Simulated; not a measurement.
# The (110) face of MoSi2 (12-atom slab): surface electronic structure, part 4 of 4

Aim: the bands that angle-resolved photoemission would see on the (110) face of MoSi2 (12-atom slab), and the vacuum level.

DFT, PBE, plane-wave PAW, default files, scalar-relativistic.

So far, work function, upper face (eV): step 3 (relaxation) 4.20; step 4 (bands by layer) 4.19.

## (5) Core levels by total-energy differences

XPS shifts tell sites apart. Each chosen atom gets a core hole in a self-consistent pass of its own.

File input.yaml:

```yaml
crystal:
  lattice:
    - [4.5352872291, 0.0, 0.0]
    - [-2.2578503814, 3.9220035256, 0.0]
    - [0.0, 0.0, 22.7882250994]
  atoms:
    - { symbol: Mo_h, position: [1.0, 1.0, 0.6450099878] }
    - { symbol: Si_h, position: [0.3255074319, 0.6627537159, 0.649564051] }
    - { symbol: Si, position: [0.6744925681, 0.3372462841, 0.649564051] }
    - { symbol: Mo_h, position: [1.0, 0.5, 0.549647168] }
    - { symbol: Si, position: [0.334, 0.167, 0.549647168] }
    - { symbol: Si_h, position: [0.666, 0.833, 0.549647168] }
    - { symbol: Mo_h, position: [1.0, 1.0, 0.450352832] }
    - { symbol: Si, position: [0.334, 0.667, 0.450352832] }
    - { symbol: Si_h, position: [0.666, 0.333, 0.450352832] }
    - { symbol: Mo, position: [1.0, 0.5, 0.3549900122] }
    - { symbol: Si, position: [0.3255074319, 0.1627537159, 0.350435949] }
    - { symbol: Si, position: [0.6744925681, 0.8372462841, 0.350435949] }
kpoints:
  mp_grid: { grid: [10, 10, 1] }
scf:
  occupations: { method: fermi_dirac, width: 0.05 }
  n_extra_bands: 11
hamiltonian:
  xc: pbe
  pseudopotentials: { kind: paw }
output:
  forces: true
  write_potential: true
  volumetric_format: []
  core_levels:
    shells: { Si_h: "2p", Mo_h: "3d" }
    counted_from: fermi_level
    add_spin: always
```

Started as:

```sh
> dft run input.yaml --threads 4 --pin off --max-ram 14336MiB --backend cpu --events-out ev --progress --plain --runs-dir out
```

Numbers of over 12 decimals in the logs are rounded to 6 here.

What it wrote:

```text
[...]
Crystal: 12 atoms, lattice volume = 405.344 Å³
Basis set: ecut = 420 eV, 7927 PW (Γ), exchange–correlation on 64×64×320 points (8 copies of the dense FFT grid, shifted against one another)
Bands: 55, of which v1, the nominal top of the filled ones, is band 44 counted from 1 (43 counted from 0)
Symmetry: 2 space group operations
[...]
k-points: 31 of 100 (time reversal used)
[...]
SCF iter   1: F=—  HF=-24911.835823 eV  |F-HF|=—  |Δ(HF+E_count)|=         —  Δρ=6.38e-3  dr2=1.40e0  ethr=1.77e-3  ⟨swp⟩=11.0  Hψ=9933  notcnv=0  defer=17
[...]
SCF iter  10: F=-24911.706059 eV  HF=-24911.706059 eV  |F-HF|=3.80e-9  |Δ(HF+E_count)|=   3.18e-8  Δρ=1.15e-6  dr2=9.24e-9  ethr=1.14e-10  ⟨swp⟩=26.0  Hψ=15855  notcnv=0
SCF 1 converged in 10 iterations: F = -24911.706059 eV  dr2 = 9.24e-9
[...]
── core hole 1/6: 3d of Mo_h 0 ──
── 3d of Mo_h 0: 226.348 eV over the cell without the hole, in 18 iterations ──
── core hole 2/6: 2p of Si_h 1 ──
── 2p of Si_h 1: 99.170 eV over the cell without the hole, in 15 iterations ──
── core hole 3/6: 3d of Mo_h 3 ──
── 3d of Mo_h 3: 226.783 eV over the cell without the hole, in 15 iterations ──
── core hole 4/6: 2p of Si_h 5 ──
── 2p of Si_h 5: 99.450 eV over the cell without the hole, in 15 iterations ──
── core hole 5/6: 3d of Mo_h 6 ──
── 3d of Mo_h 6: 226.783 eV over the cell without the hole, in 15 iterations ──
── core hole 6/6: 2p of Si_h 8 ──
── 2p of Si_h 8: 99.450 eV over the cell without the hole, in 15 iterations ──
SCF converged after 10 iterations
Free energy (F): -24911.706059 eV
[...]
Internal energy: -24911.663186 eV  (E = F + TS)
E sigma→0 (E₀):  -24911.684623 eV
Entropy (-TS):   -0.042873 eV (-3.573 meV/atom)
Fermi energy:    3.779421 eV
[...]
--- Forces (eV/Å), atoms counted from 1 ---
  atom   1  Mo_h    -0.00000015    -0.00000009     0.01228294
  atom   2  Si_h     0.03126817     0.01800071    -0.00274826
  atom   3  Si      -0.03126815    -0.01800070    -0.00274820
  atom   4  Mo_h     0.00000005     0.00000003    -0.36335791
  atom   5  Si      -0.24244190    -0.13957089     0.32914823
  atom   6  Si_h     0.24244180     0.13957084     0.32914806
  atom   7  Mo_h    -0.00000035    -0.00000020     0.36335776
  atom   8  Si      -0.24244164    -0.13957075    -0.32914815
  atom   9  Si_h     0.24244195     0.13957092    -0.32914828
  atom  10  Mo      -0.00000000    -0.00000000    -0.01228280
  atom  11  Si       0.03126831     0.01800079     0.00274836
  atom  12  Si      -0.03126821    -0.01800074     0.00274847
  max |Σ_I F_I| component: 2.06e-7 eV/Å
--- Band table (eV; the first three rows and the last of 31) ---
  k-point 0: bands = [... 40 lower, 2.9285, 4.0144, 4.1598, 4.2044, 4.2672, 4.3016, 4.4846, 4.5300, ... 7 higher]
  k-point 1: bands = [... 40 lower, 2.9762, 3.7881, 3.9430, 4.0502, 4.1123, 4.1658, 4.3115, 4.3783, ... 7 higher]
  k-point 2: bands = [... 40 lower, 2.8831, 3.1477, 3.6307, 3.7483, 3.8451, 3.9407, 4.1580, 4.4508, ... 7 higher]
  k-point 30: bands = [... 40 lower, 3.2158, 3.2404, 3.2919, 3.5420, 3.6031, 4.0369, 4.5828, 4.9959, ... 7 higher]
--- Core levels from the Fermi level (as output.core_levels.counted_from types it; a hole's nearest image at 4.5 Å) ---
  the holes have spin, as output.core_levels.add_spin types it
  atom         alike  shell      binding/eV   shift/eV difference/eV images/eV   SCF
  Mo_h 0           1     3d         226.348     +0.000       226.348         –    18
  Si_h 1           1     2p          99.170     +0.000        99.170         –    15
  Mo_h 3           1     3d         226.783     +0.435       226.783         –    15
  Si_h 5           1     2p          99.450     +0.280        99.450         –    15
  Mo_h 6           1     3d         226.783     +0.435       226.783         –    15
  Si_h 8           1     2p          99.450     +0.280        99.450         –    15
  the dataset of Mo_h with a 3d hole: scattering error 0.005 eV; free atom: scalar-relativistic, large and small components
  the two lines of Mo_h's 3d: 3d3/2 +1.908 eV and 3d5/2 -1.272 eV off its levels, 2 : 3 in strength
  the dataset of Si_h with a 2p hole: scattering error 0.000 eV (0.000 eV in the local channel); free atom: scalar-relativistic, large and small components
  the two lines of Si_h's 2p: 2p1/2 +0.408 eV and 2p3/2 -0.204 eV off its levels, 1 : 2 in strength
```

Wall time 13 min (4 threads of Intel Xeon at 2.50GHz (Skylake/Cascade Lake), shared host); peak memory 1.6 GiB; 50 min of CPU time.

This step gave:

```
symmetry operations : 2
```

Levels are total-energy differences with one electron taken from the core. The electron goes to the Fermi level, so the difference is a binding energy from E_F. The hole's nearest image is 4.5 Å away.

| atom | region | shell | level (eV) | shift (eV) | j lines (eV) | doubts |
| --- | --- | --- | --- | --- | --- | --- |
| Mo1 | layer 1 | 3d | 226.35 | -0.44 | 228.26 / 225.08 | - |
| Si2 | layer 1 | 2p | 99.17 | -0.28 | 99.58 / 98.97 | - |
| Mo4 | layer 2 | 3d | 226.78 | +0.00 | 228.69 / 225.51 | - |
| Si6 | layer 2 | 2p | 99.45 | -0.00 | 99.86 / 99.25 | - |
| Mo7 | layer 3 | 3d | 226.78 | +0.00 | 228.69 / 225.51 | - |
| Si9 | layer 3 | 2p | 99.45 | +0.00 | 99.86 / 99.25 | - |

Levels of p, d and f shells are means over their two j lines, weighted by degeneracy; the splitting comes from the atom's own solve. Shifts count from the last listed atom of each element.

The Mo 3d lines of the listed atoms alone (other atoms of the cell aren't counted), as Gaussians 0.8 eV wide, no depth weighting. Table of intensity by Mo 3d level; read off at these points:

| Mo 3d level (eV) | intensity (%) |
| --- | --- |
| 223.750 | 0.0197 |
| 224.000 | 0.267 |
| 224.250 | 2.14 |
| 224.500 | 10.3 |
| 224.750 | 31.4 |
| 225.000 | 64.0 |
| 225.250 | 93.4 |
| 225.403 | 100.0 |
| 225.500 | 97.1 |
| 225.750 | 67.3 |
| 226.000 | 29.1 |
| 226.250 | 7.55 |
| 226.500 | 1.16 |
| 226.750 | 0.105 |
| 227.000 | 0.0340 |
| 227.250 | 0.334 |
| 227.500 | 2.32 |
| 227.750 | 9.80 |
| 228.000 | 26.4 |
| 228.250 | 48.9 |
| 228.500 | 65.3 |
| 228.586 | 66.7 |
| 228.750 | 61.1 |
| 229.000 | 37.3 |
| 229.250 | 14.0 |
| 229.500 | 3.14 |
| 229.750 | 0.414 |
| 230.000 | 0.0319 |

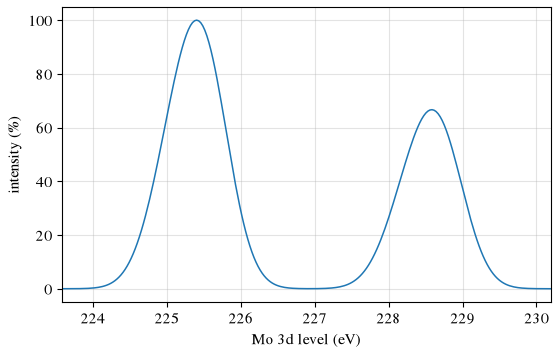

Intensity, plotted against Mo 3d level.

The Si 2p lines of the listed atoms alone (other atoms of the cell aren't counted), as Gaussians 0.5 eV wide, no depth weighting. Table of intensity by Si 2p level; read off at these points:

| Si 2p level (eV) | intensity (%) |
| --- | --- |
| 98.0 | 0.00123 |
| 98.2 | 0.0573 |
| 98.4 | 1.12 |
| 98.6 | 9.41 |
| 98.8 | 36.6 |
| 99.0 | 77.4 |
| 99.2 | 100.0 |
| 99.4 | 81.0 |
| 99.6 | 56.9 |
| 99.8 | 50.6 |
| 100.0 | 33.5 |
| 100.2 | 10.8 |
| 100.4 | 1.50 |
| 100.6 | 0.0869 |
| 100.8 | 0.00208 |

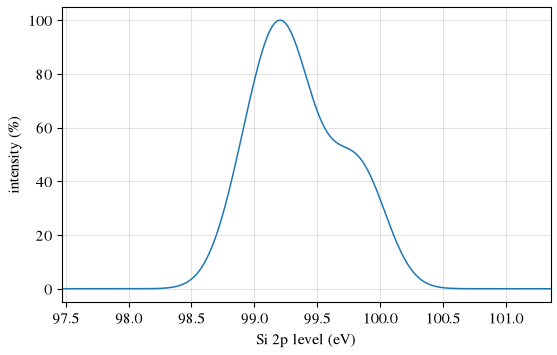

Intensity against Si 2p level.

## (6) Outcome

| Quantity | Value |
| --- | --- |
| work function | 4.19 eV |
| states held at the top | 0.38 eV at Γ (47 % on each face); 0.75 eV at Γ (48 % on each face) |
| Mo 4d centre of the filled part above −10 eV, from the plotted curve, layer 1 | -2.46 eV |
| Mo 4d centre of the filled part above −10 eV, from the plotted curve, layer 3 | -3.03 eV |
| Mo core shifts among the listed atoms, from the last listed one | -0.44 to +0.00 eV |
| Si core shifts among the listed atoms, from the last listed one | -0.28 to +0.00 eV |

**Reading.** The Fermi level of the (110) face of MoSi2 (12-atom slab) lies 4.19 eV below the vacuum. 2 levels of weight over 0.3 between −3.0 and 2.9 eV at the labelled points keep to the outer layers (over 36 % in the top region, under 6 % in the middle), as surface states do (in so thin a slab a quantum-well level with a node in the middle can look the same); of these the nearest to the zero is at 0.38 eV (Γ), an empty state that only inverse or two-photon photoemission would see. Core shifts: Mo -0.44 to +0.00 eV; Si -0.28 to +0.00 eV. Among the sites run, the most bound Mo 3d level is that of Mo4 (layer 2), tied with Mo7, bonded to 10 Si; the least bound, 0.44 eV shallower, that of Mo1 (layer 1), bonded to 8 Si. Among the sites run, the most bound Si 2p level is that of Si9 (layer 3), tied with Si6, bonded to 5 Mo and 5 Si; the least bound, 0.28 eV shallower, that of Si2 (layer 1), bonded to 4 Mo and 4 Si. At 21.2 eV the valence spectrum has its highest listed peaks within 10.8 eV at 0.6 eV (Mo 4d) and 1.9 eV (Mo 4d). At 1486.7 eV the valence spectrum has its highest listed peaks within 13 eV at 0.6 eV (Mo 4d), 1.9 eV (Mo 4d) and 8.6 eV (Si 3s). The shell named is the one with most of the intensity, cross sections included, not always the one with most states there. In the main run, from 1486.7 eV towards hard X-rays the Si 3s share grows by 22 points, as its cross section falls more slowly with photon energy than those of the shells it gains on. The slab's own atoms span 6.8 Å, so bulk bands appear as a few quantum-well levels, and states of the two faces can mix.

[Logs are printed without paths, hosts, clocks, repeated set-up lines and the standing remarks that a program may print on its own settings, such as how far it seeks lower states.]

[Hosts, paths, dates, database ids (printed as entryN), source tags and the programs' standing remarks are cut or masked in the printed files.]

[Maps of the electrostatic potential energy from the program leave out the sawtooth potential of an applied field or a dipole correction, so their vacuum need not be flat; work functions include it.]
